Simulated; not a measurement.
# Pd on Cu (Copper) (111), part 2 of 3

The task, for Cu (Copper): find where and how strongly Pd adsorbs.

DFT RPBE, scalar-relativistic, plane waves, PAW. The steps go on from the part before.

**3. Pd at the hollow (nearest Cu) site**

Input file input.yaml:

```yaml
crystal:
  lattice:
    - [5.1947230328, 0.0, 0.0]
    - [-1.2986807582, 2.249381056, 0.0]
    - [0.0, 0.0, 25.3622103927]
  atoms:
    - { symbol: Cu, position: [0.3333333333, 0.3333333333, 0.3351442902] }
    - { symbol: Cu, position: [0.8333333333, 0.3333333333, 0.3351442902] }
    - { symbol: Cu, position: [0.6666666667, 0.6666666667, 0.41876227] }
    - { symbol: Cu, position: [0.1666666667, 0.6666666667, 0.41876227] }
    - { symbol: Cu, position: [0.0022504219, 0.0068873062, 0.5017386774] }
    - { symbol: Cu, position: [0.5022504219, 0.0068873062, 0.5017386774] }
    - { symbol: Cu, position: [0.3361252179, 0.3423569626, 0.5844350212] }
    - { symbol: Cu, position: [0.8361252179, 0.3423569626, 0.5844350212] }
    - { symbol: Pd, position: [0.6694585513, 0.6756902959, 0.6735439737] }
basis:
  ecutwfc: 420
kpoints:
  mp_grid: { grid: [7, 13, 1] }
hamiltonian:
  xc: rpbe
scf:
  occupations: { method: gaussian, width: 0.1 }
output:
  forces: true
  eigenvalues: true
  write_density: true
  write_potential: true
  elf: true
  volumetric_format: npy
relax:
  adjacent_minimum: "off"
  f_tol: 0.03
  max_steps: 70
  constraints: [{ sites: [0, 1, 2, 3] }]
efield:
  axis: 3
  dipole_correction: true
```

Command:

```sh
$ dft run input.yaml --threads 2 --pin off --max-ram 5120MiB --backend cpu --events-out ev --progress --plain --runs-dir out
```

Log:

```text
Warning: RAYON_NUM_THREADS=2 ignored (pool sized by the plan → 2); use --threads N
[... 9 set-up lines as earlier in the session ...]
Crystal: 9 atoms, lattice volume = 296.355 Å³
Basis set: ecut = 420 eV, 5819 PW (Γ), exchange–correlation on 72×36×360 points (8 copies of the dense FFT grid, shifted against one another)
Bands: 102, of which v1, the nominal top of the filled ones, is band 85 counted from 1 (84 counted from 0)
[... 2 set-up lines as earlier in the session ...]
k-points: 46 of 91 (time reversal used)
[... 10 set-up lines as earlier in the session ...]
SCF iter   1: F=—  HF=-60021.401861 eV  |F-HF|=—  |Δ(HF+E_count)|=         —  Δρ=6.97e-3  dr2=5.48e-1  ethr=1.77e-3  p=0.033 e·Å  D=1.99e-2 V/Å  ΔV_dip=-0.51 eV  dr2_dipole=1.92e-1  V_vac-E_F(+/−)=4.20/4.71 eV  ⟨swp⟩=7.0  Hψ=19133  notcnv=0  defer=190
efield: sawtooth ramp at fractional position 0.9543 (placed from the atoms, in the widest stretch of the axis that holds none; the zero of the levels goes with the place), width 0.1000; the density the first Hamiltonian is built on has a dipole p = 0.033 e·Å; the dipole correction subtracts the counter field D = 1.99e-2 V/Å, which shifts the + side's vacuum level by -0.51 eV against the − side's; the planar-averaged density in the ramp window peaks in size at 7.6e-5 e/Å³
preconditioner: auto → LDOS  [metal: Δε(μ)=0.021 eV  Ē_g=7.755 eV  σ=0.100 eV  W_gap=0.11  n_scr=64 (ndim 8)  ℏωp=21.4 eV  f_vac=0.565  D(μ)=4.79/eV (n_scr^D=26)  β→1.0]
SCF iter   2: F=—  HF=-60021.529432 eV  |F-HF|=—  |Δ(HF+E_count)|=   1.28e-1  Δρ=1.88e-2  dr2=6.02e-1  ethr=3.22e-4  p=0.011 e·Å  D=6.50e-3 V/Å  ΔV_dip=-0.16 eV  dr2_dipole=1.33e-3  V_vac-E_F(+/−)=4.43/4.59 eV  ⟨swp⟩=2.1  Hψ=7880  notcnv=0  defer=511
SCF iter   3: F=—  HF=-60021.435523 eV  |F-HF|=—  |Δ(HF+E_count)|=   9.39e-2  Δρ=1.08e-2  dr2=2.03e-1  ethr=3.22e-4  p=0.013 e·Å  D=7.95e-3 V/Å  ΔV_dip=-0.20 eV  dr2_dipole=2.82e-5  V_vac-E_F(+/−)=4.43/4.63 eV  ⟨swp⟩=2.0  Hψ=6218  notcnv=0  defer=511
SCF iter   4: F=—  HF=-60021.389111 eV  |F-HF|=—  |Δ(HF+E_count)|=   4.64e-2  Δρ=1.14e-3  dr2=5.97e-3  ethr=1.19e-4  p=0.015 e·Å  D=9.22e-3 V/Å  ΔV_dip=-0.23 eV  dr2_dipole=8.19e-4  V_vac-E_F(+/−)=4.43/4.66 eV  ⟨swp⟩=2.0  Hψ=6596  notcnv=0  defer=511
SCF iter   5: F=—  HF=-60021.388505 eV  |F-HF|=—  |Δ(HF+E_count)|=   6.06e-4  Δρ=4.48e-4  dr2=4.92e-4  ethr=3.51e-6  p=0.014 e·Å  D=8.59e-3 V/Å  ΔV_dip=-0.22 eV  dr2_dipole=5.24e-6  V_vac-E_F(+/−)=4.45/4.67 eV  ⟨swp⟩=2.0  Hψ=7417  notcnv=0  defer=480
SCF iter   6: F=—  HF=-60021.388515 eV  |F-HF|=—  |Δ(HF+E_count)|=   1.00e-5  Δρ=1.36e-4  dr2=6.67e-5  ethr=2.90e-7  p=0.014 e·Å  D=8.47e-3 V/Å  ΔV_dip=-0.21 eV  dr2_dipole=3.36e-6  V_vac-E_F(+/−)=4.46/4.67 eV  ⟨swp⟩=2.0  Hψ=6688  notcnv=0  defer=476
SCF iter   7: F=-60021.388556 eV  HF=-60021.388553 eV  |F-HF|=3.15e-6  |Δ(HF+E_count)|=   3.75e-5  Δρ=5.13e-5  dr2=1.42e-5  ethr=1.32e-8  p=0.014 e·Å  D=8.43e-3 V/Å  ΔV_dip=-0.21 eV  dr2_dipole=2.92e-6  V_vac-E_F(+/−)=4.46/4.67 eV  ⟨swp⟩=22.3  Hψ=55523  notcnv=0
SCF 1 converged in 7 iterations: F = -60021.388556 eV  dr2 = 1.42e-5
relax step   1: F+E_penalty+E_count = -60021.38855583 eV  Δ(F+E_penalty+E_count) = +0.000e0 eV  max|allowed force component| = 8.721e-1 eV/Å  Δτ_max = 0.0000 Å  (7 SCF iters, dr2 threshold 2.25e-5 eV, accepted)
[... 13 lines left out ...]
relax step   2: F+E_penalty+E_count = -60021.48291948 eV  Δ(F+E_penalty+E_count) = -9.436e-2 eV  max|allowed force component| = 1.727e-1 eV/Å  Δτ_max = 0.1880 Å  (7 SCF iters, dr2 threshold 4.75e-5 eV, accepted)
[... 9 lines left out ...]
relax step   3: F+E_penalty+E_count = -60021.48745635 eV  Δ(F+E_penalty+E_count) = -4.537e-3 eV  max|allowed force component| = 8.607e-2 eV/Å  Δτ_max = 0.0209 Å  (6 SCF iters, dr2 threshold 1.86e-6 eV, accepted)
[... 12 lines left out ...]
relax step   4: F+E_penalty+E_count = -60021.49133397 eV  Δ(F+E_penalty+E_count) = -3.878e-3 eV  max|allowed force component| = 2.994e-2 eV/Å  Δτ_max = 0.0504 Å  (9 SCF iters, accepted)
[... 15 lines left out ...]
relax step   5: F+E_penalty+E_count = -60021.49206301 eV  Δ(F+E_penalty+E_count) = -7.290e-4 eV  max|allowed force component| = 1.955e-2 eV/Å  Δτ_max = 0.0360 Å  (10 SCF iters, accepted)
[... 15 lines left out ...]
relax step   6: F+E_penalty+E_count = -60021.49231095 eV  Δ(F+E_penalty+E_count) = -2.479e-4 eV  max|allowed force component| = 8.434e-3 eV/Å  Δτ_max = 0.0337 Å  (10 SCF iters, accepted)
WARN: The output density's exchange-correlation potential varies sharply where the density is thin. Do not read a vacuum level from v_tot or v_xc, or from such a field of the output density. On a cell that repeats whose density bears no net charge and no dipole along the vacuum's axis use v_es (v_loc + v_h of the components); under efield.dipole_correction with no amplitude use v_es + v_field, which holds any external_charges[].barrier, or the levels of the report's work_function block, which leave it out; under a non-zero efield.amplitude the vacuum is tilted and has no level; on a cell that repeats and bears such a dipole with no correction it is tilted too, and efield.dipole_correction with no amplitude gives each side of its ramp a level where efield: is served; in a cell that repeats whose density bears a net charge (total_charge, or a fill off its count) it is curved and has none; of a slab under crystal.periodic whose density bears no net charge use v_es, which has a level on each side, short of where the two are joined; of another it falls or rises all the way out and has none; of a slab beside external_charges read slab_vacuum_level instead, which it has where they leave it neutral. The grid or the basis barely resolves most such structure, and the values can differ between equally converged runs; as a rule a tighter scf.convergence.dr2_threshold does not remove it. Where the density itself ripples (under the LDA too) a higher basis.ecutwfc lessens it. The files hold the spikes' plane waves up to the density's cutoff. Files: v_tot_of_output_density and the like, and their columns of v_z.tsv (output.write_potential); v_xc_of_output_density and the like, and their columns of v_comp_z.tsv (output.write_potential_components). Measured: with its Gaussian average of σ = 0.25 Å subtracted twice, the exchange-correlation potential is over 0.1 eV at 17 of the grid points where the equally averaged density (valence and model cores) is under 1e-3 e/Å³, and 0.128 eV at the most among them, at an averaged density of 8.5e-4 e/Å³. The input density's (outcome.potential() and, of a run that writes arrays, v_tot and v_xc) is over 0.1 eV, so measured, at 17 points of its own thin density, 0.127 eV at the most. See output.write_potential in the manual, Limitations
SCF converged after 10 iterations
Free energy (F): -60021.492311 eV
Harris-Foulkes:  -60021.492311 eV  (|F-HF|=2.76e-9)
Internal energy: -60021.468531 eV  (E = F + TS)
E sigma→0 (E₀):  -60021.480421 eV
Entropy (-TS):   -0.023780 eV (-2.642 meV/atom)
Fermi energy:    3.508328 eV
Dipole field:    D = 0.010173 V/Å  (p = 0.016661 e·Å, saw-weighted, corrected)
Work function:   Φ+ = 4.4217 eV   Φ− = 4.6798 eV
Levels:          The Fermi level and band energies are counted from a zero that moves with the ramp; work functions are not
--- Per-component energies (eV) ---
  E_band       = -5265.717694
  E_kinetic    = 2907.828555
  E_local      = -402447.353404  (includes V_loc(G=0)·N_el)
  E_nonlocal   = 3346.935186
  E_hartree    = 198008.668521
  E_xc         = -878.415625
  E_vxc        = -1124.683247  (∫ρ·V_xc dr)
  E_paw        = -17118.093200  (= ΣΔE_a)
  E_vpaw       = -3966.751760  (= ΣTr[D̂ρ^β])
  E_aug_tail   = 0.002581  (compensation charges beyond the density's cutoff)
  E_efield     = 0.000085  (sawtooth field / dipole correction)
  E_vefield    = 0.970545  (∫n·V_field dr)
  E_ewald      = 156159.405700
  E_core_change = -0.446930  (= ΣΔE_core)
  E_smearing   = -0.023780  (= −TS)
  E_closure    = 0.000000  (closes the sum)
  Σ components = -60021.492311   (vs F -60021.492311, Δ=0.00e0)
--- Forces (eV/Å), atoms counted from 1 ---
  atom   1  Cu    -0.01743703    -0.01262180     0.05943439
  atom   2  Cu     0.02179107     0.01123564     0.05641213
  atom   3  Cu    -0.00780888    -0.00256703    -0.00848951
  atom   4  Cu     0.00143704     0.00242841    -0.10638670
  atom   5  Cu    -0.00210244    -0.00113143    -0.00114415
  atom   6  Cu     0.00181417     0.00110617     0.00425818
  atom   7  Cu     0.00659735     0.00394633    -0.00362144
  atom   8  Cu    -0.00843397    -0.00470222     0.00350903
  atom   9  Pd     0.00413794     0.00230041    -0.00396510
  max |Σ_I F_I| component: 6.84e-6 eV/Å
--- Band table (eV; the first three rows and the last of 46) ---
  k-point 0: bands = ["-109.1203", "-109.0891", "-109.0725", "-109.0300", "-108.8927", "-108.8047", "-108.7932", "-108.6670", "-79.7316", "-66.4300", "-66.4285", "-66.4072", "-66.3883", "-66.3851", "-66.3658", "-66.3632", "-66.3494", "-66.3368", "-66.3205", "-66.3134", "-66.3058", "-66.1959", "-66.1800", "-66.1649", "-66.1593", "-66.1099", "-66.0954", "-66.0883", "-66.0541", "-66.0405", "-65.9798", "-65.9589", "-65.9384", "-45.5385", "-45.4302", "-45.3314", "-5.1002", "-3.9071", "-2.3797", "-1.4189", "-1.0781", "-0.9380", "-0.6178", "-0.5910", "-0.4541", "-0.3980", "-0.0956", "0.3644", "0.5768", "0.6028", "0.6653", "0.6935", "0.6974", "0.7123", "0.7376", "0.8029", "0.8128", "0.8888", "0.9737", "0.9880", "1.0124", "1.0306", "1.0633", "1.2234", "1.3864", "1.4552", "1.4674", "1.5031", "1.5771", "1.6183", "1.6692", "1.7004", "1.8704", "1.8942", "1.9338", "1.9780", "1.9896", "1.9976", "2.0481", "2.1760", "2.2375", "2.2795", "2.4033", "3.0146", "3.3181", "3.4223", "3.4790", "4.3441", "4.9061", "4.9297", "5.2024", "7.5630", "7.6603", "7.9867", "8.1643", "8.5936", "8.9196", "9.7837", "9.9744", "10.2561", "11.7475", "11.8731"]
[... 3 lines left out ...]
--- Relaxed structure (6 steps of the walk, 6 accepted, 0 SCFs on fresh bases) ---
  F+E_penalty+E_count = -60021.49231095 eV   max|allowed force component| = 8.434e-3 eV/Å
  atoms:
    - { symbol: Cu, position: [0.3333333332999999, 0.3333333333, 0.33514429020000003] }
    - { symbol: Cu, position: [0.8333333333, 0.3333333333, 0.33514429020000003] }
    - { symbol: Cu, position: [0.6666666667, 0.6666666667, 0.41876227] }
    - { symbol: Cu, position: [0.1666666667, 0.6666666667, 0.41876227] }
    - { symbol: Cu, position: [0.0017288374040983353, 0.0039202788841278344, 0.5016697525981617] }
    - { symbol: Cu, position: [0.49567257010261223, -0.001951720271801941, 0.5025170906981323] }
    - { symbol: Cu, position: [0.3270025037146532, 0.3299476096703661, 0.5888567365693997] }
    - { symbol: Cu, position: [0.8389011955668667, 0.3417068036607348, 0.5827179761865756] }
    - { symbol: Pd, position: [0.6931844704082394, 0.6962021373440797, 0.6660826936895916] }
```

Wall time 17 min (2 threads of Intel Xeon at 2.50GHz (Skylake/Cascade Lake), shared host); peak memory 1.3 GiB.

Step by step:

```
step  E - E(step 1) (eV/cell)  largest force component (eV/Å)
   1                   0.0000                          0.8721
   2                  -0.0944                          0.1727
   3                  -0.0989                          0.0861
   4                  -0.1028                          0.0299
   5                  -0.1035                          0.0196
   6                  -0.1038                          0.0084
```

Step 1 is the start.

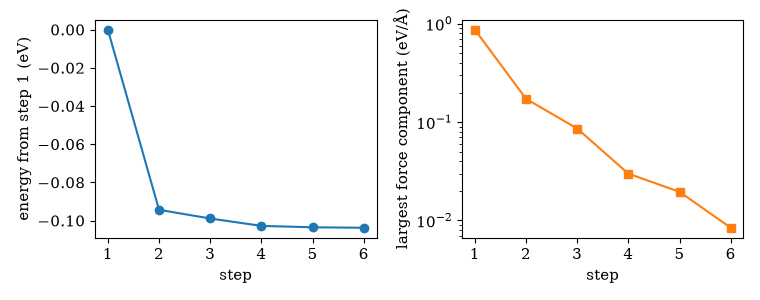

Energy and largest force along the relaxation.

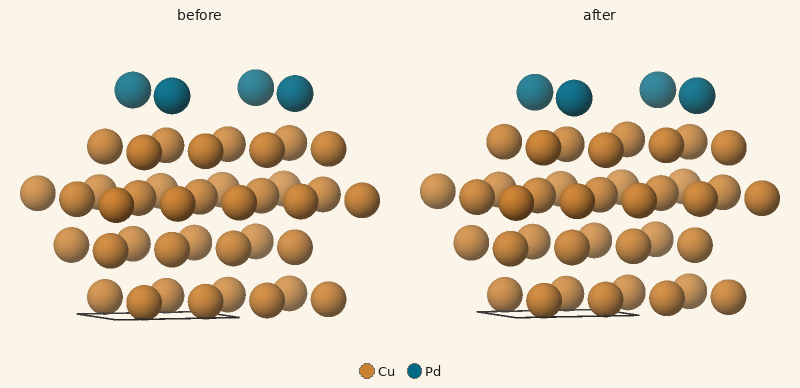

The structure before (left) and after (right) the relaxation, drawn at the same scale.

Atoms 1, 2, 3, 4, counted from 1, stay fixed.

Read from this run: work function 4.42 eV (top face), 4.68 eV (bottom face); dipole along +c 0.017 e·Å per cell.

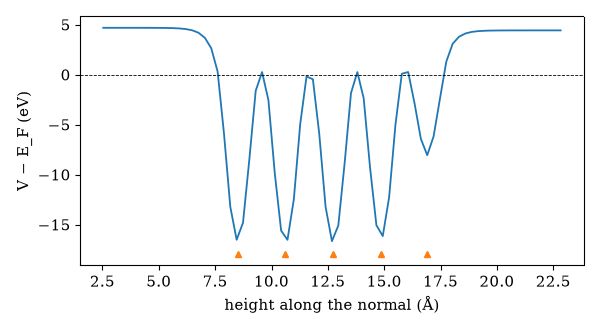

Plane-averaged electrostatic potential energy of an electron across the slab, counted from the Fermi level; triangles mark the atomic planes. The flat parts are the vacuum levels.

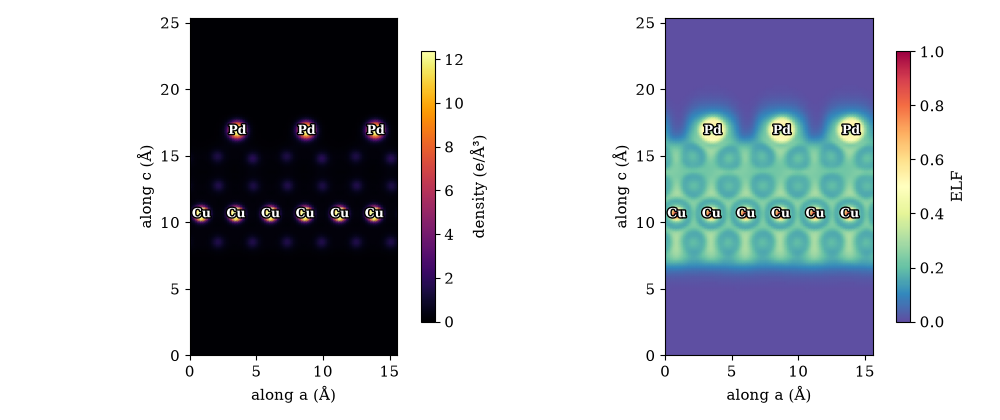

Density (left) and ELF (right) in a lattice plane of the grid's cell (edges 5.19 and 25.36 Å, at 0.667 of the third edge), which holds Cu and Pd. Only atoms in the plane are labelled; the density scale stops at 12.35 e/Å³. Both are smooth fields of the valence electrons: close to the nuclei they are not physical.

**4. Pd put at a bridge (Cu-Cu) site**

Edit input.yaml of step 3 so:

```diff
@@ -14,3 +14,3 @@
     - { symbol: Cu, position: [0.8361252179, 0.3423569626, 0.5844350212] }
-    - { symbol: Pd, position: [0.6694585513, 0.6756902959, 0.6735439737] }
+    - { symbol: Pd, position: [0.5861252179, 0.3423569626, 0.6782754225] }
 basis:
```

Command:

```sh
$ dft run input.yaml --threads 2 --pin off --max-ram 5120MiB --backend cpu --events-out ev --progress --plain --runs-dir out
```

Log:

```text
[... 184 lines left out ...]
SCF 11 converged in 9 iterations: F = -60021.492285 eV  dr2 = 4.69e-8
relax step  11: F+E_penalty+E_count = -60021.49228470 eV  Δ(F+E_penalty+E_count) = -7.292e-4 eV  max|allowed force component| = 7.268e-3 eV/Å  Δτ_max = 0.0759 Å  (9 SCF iters, accepted)
WARN: The output density's exchange-correlation potential varies sharply where the density is thin. Do not read a vacuum level from v_tot or v_xc, or from such a field of the output density. On a cell that repeats whose density bears no net charge and no dipole along the vacuum's axis use v_es (v_loc + v_h of the components); under efield.dipole_correction with no amplitude use v_es + v_field, which holds any external_charges[].barrier, or the levels of the report's work_function block, which leave it out; under a non-zero efield.amplitude the vacuum is tilted and has no level; on a cell that repeats and bears such a dipole with no correction it is tilted too, and efield.dipole_correction with no amplitude gives each side of its ramp a level where efield: is served; in a cell that repeats whose density bears a net charge (total_charge, or a fill off its count) it is curved and has none; of a slab under crystal.periodic whose density bears no net charge use v_es, which has a level on each side, short of where the two are joined; of another it falls or rises all the way out and has none; of a slab beside external_charges read slab_vacuum_level instead, which it has where they leave it neutral. The grid or the basis barely resolves most such structure, and the values can differ between equally converged runs; as a rule a tighter scf.convergence.dr2_threshold does not remove it. Where the density itself ripples (under the LDA too) a higher basis.ecutwfc lessens it. The files hold the spikes' plane waves up to the density's cutoff. Files: v_tot_of_output_density and the like, and their columns of v_z.tsv (output.write_potential); v_xc_of_output_density and the like, and their columns of v_comp_z.tsv (output.write_potential_components). Measured: with its Gaussian average of σ = 0.25 Å subtracted twice, the exchange-correlation potential is over 0.1 eV at 17 of the grid points where the equally averaged density (valence and model cores) is under 1e-3 e/Å³, and 0.128 eV at the most among them, at an averaged density of 8.5e-4 e/Å³. The input density's (outcome.potential() and, of a run that writes arrays, v_tot and v_xc) is over 0.1 eV, so measured, at 256 points of its own thin density, 0.178 eV at the most. See output.write_potential in the manual, Limitations
SCF converged after 9 iterations
Free energy (F): -60021.492285 eV
Harris-Foulkes:  -60021.492285 eV  (|F-HF|=5.39e-8)
Internal energy: -60021.468503 eV  (E = F + TS)
E sigma→0 (E₀):  -60021.480394 eV
Entropy (-TS):   -0.023782 eV (-2.642 meV/atom)
Fermi energy:    3.508968 eV
Dipole field:    D = 0.010194 V/Å  (p = 0.016695 e·Å, saw-weighted, corrected)
Work function:   Φ+ = 4.4213 eV   Φ− = 4.6799 eV
Levels:          The Fermi level and band energies are counted from a zero that moves with the ramp; work functions are not
--- Per-component energies (eV) ---
  E_band       = -5265.657192
  E_kinetic    = 2907.832856
  E_local      = -402466.840535  (includes V_loc(G=0)·N_el)
  E_nonlocal   = 3346.926404
  E_hartree    = 198018.409362
  E_xc         = -878.419149
  E_vxc        = -1124.688055  (∫ρ·V_xc dr)
  E_paw        = -17118.082601  (= ΣΔE_a)
  E_vpaw       = -3966.731772  (= ΣTr[D̂ρ^β])
  E_aug_tail   = 0.002580  (compensation charges beyond the density's cutoff)
  E_efield     = 0.000085  (sawtooth field / dipole correction)
  E_vefield    = 1.076608  (∫n·V_field dr)
  E_ewald      = 156169.149427
  E_core_change = -0.446930  (= ΣΔE_core)
  E_smearing   = -0.023782  (= −TS)
  E_closure    = -0.000000  (closes the sum)
  Σ components = -60021.492285   (vs F -60021.492285, Δ=0.00e0)
--- Forces (eV/Å), atoms counted from 1 ---
  atom   1  Cu    -0.01730170    -0.01257194     0.05963397
  atom   2  Cu     0.02169471     0.01117221     0.05637193
  atom   3  Cu    -0.00716964    -0.00243872    -0.00800198
  atom   4  Cu     0.00151558     0.00299279    -0.10432342
  atom   5  Cu    -0.00054418     0.00139118    -0.00125095
  atom   6  Cu    -0.00168519    -0.00068963    -0.00315024
  atom   7  Cu    -0.00331031     0.00419707     0.00726811
  atom   8  Cu     0.00621770     0.00045057    -0.00514413
  atom   9  Pd     0.00054923    -0.00445003    -0.00145317
  max |Σ_I F_I| component: 5.35e-5 eV/Å
--- Band table (eV; the first three rows and the last of 46) ---
  k-point 0: bands = ["-109.1194", "-109.0886", "-109.0717", "-109.0303", "-108.8920", "-108.8042", "-108.7927", "-108.6684", "-79.7305", "-66.4293", "-66.4277", "-66.4066", "-66.3873", "-66.3846", "-66.3653", "-66.3624", "-66.3487", "-66.3362", "-66.3205", "-66.3138", "-66.3061", "-66.1955", "-66.1792", "-66.1641", "-66.1588", "-66.1094", "-66.0949", "-66.0878", "-66.0536", "-66.0400", "-65.9809", "-65.9603", "-65.9400", "-45.5376", "-45.4294", "-45.3297", "-5.1000", "-3.9077", "-2.3789", "-1.4183", "-1.0780", "-0.9375", "-0.6180", "-0.5908", "-0.4539", "-0.3986", "-0.0963", "0.3647", "0.5772", "0.6034", "0.6662", "0.6941", "0.6979", "0.7135", "0.7381", "0.8029", "0.8136", "0.8900", "0.9736", "0.9884", "1.0124", "1.0310", "1.0631", "1.2231", "1.3884", "1.4560", "1.4678", "1.5048", "1.5772", "1.6184", "1.6688", "1.7008", "1.8703", "1.8950", "1.9342", "1.9786", "1.9905", "1.9981", "2.0486", "2.1765", "2.2380", "2.2792", "2.4024", "3.0151", "3.3193", "3.4234", "3.4797", "4.3451", "4.9063", "4.9294", "5.2013", "7.5634", "7.6608", "7.9877", "8.1657", "8.5946", "8.9203", "9.7837", "9.9775", "10.2574", "11.7489", "11.8726"]
[... 3 lines left out ...]
--- Relaxed structure (11 steps of the walk, 11 accepted, 0 SCFs on fresh bases) ---
  F+E_penalty+E_count = -60021.49228470 eV   max|allowed force component| = 7.268e-3 eV/Å
  atoms:
    - { symbol: Cu, position: [0.3333333332999999, 0.3333333333, 0.33514429020000003] }
    - { symbol: Cu, position: [0.8333333333, 0.3333333333, 0.33514429020000003] }
    - { symbol: Cu, position: [0.6666666667, 0.6666666667, 0.41876227] }
    - { symbol: Cu, position: [0.1666666667, 0.6666666667, 0.41876227] }
    - { symbol: Cu, position: [0.0017489291549676721, 0.004189318080106455, 0.5016892769146528] }
    - { symbol: Cu, position: [0.4959218491620865, -0.0017813760595249996, 0.5025314258696343] }
    - { symbol: Cu, position: [0.3274644036850223, 0.32978939645080685, 0.5887312570688561] }
    - { symbol: Cu, position: [0.8387247168890538, 0.3429110055505085, 0.5827746671845999] }
    - { symbol: Pd, position: [0.6933570441400736, 0.6998743368765639, 0.6661022285394366] }
```

Run time: 32 min. Hardware: 2 threads of Intel Xeon at 2.50GHz (Skylake/Cascade Lake), shared host; peak memory 1.3 GiB.

Over 11 steps the energy fell by 0.246 eV, and no atom moved more than 0.87 Å.

This gives work function 4.42 eV (top face), 4.68 eV (bottom face); dipole along +c 0.017 e·Å per cell.

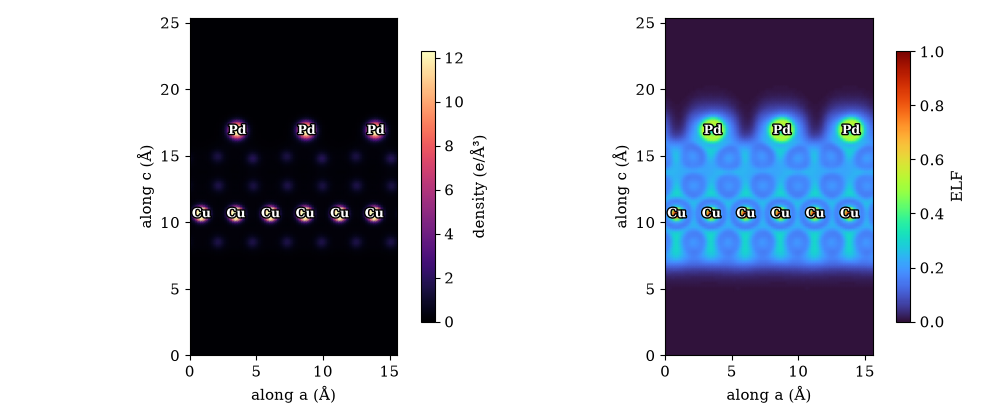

Density (left) and ELF (right) in a lattice plane of the grid's cell (edges 5.19 and 25.36 Å, at 0.667 of the third edge), which holds Cu and Pd. Only atoms in the plane are labelled; the density scale stops at 12.28 e/Å³. Both are smooth fields of the valence electrons: close to the nuclei they are not physical.

(Continued in part 3 of 3.)
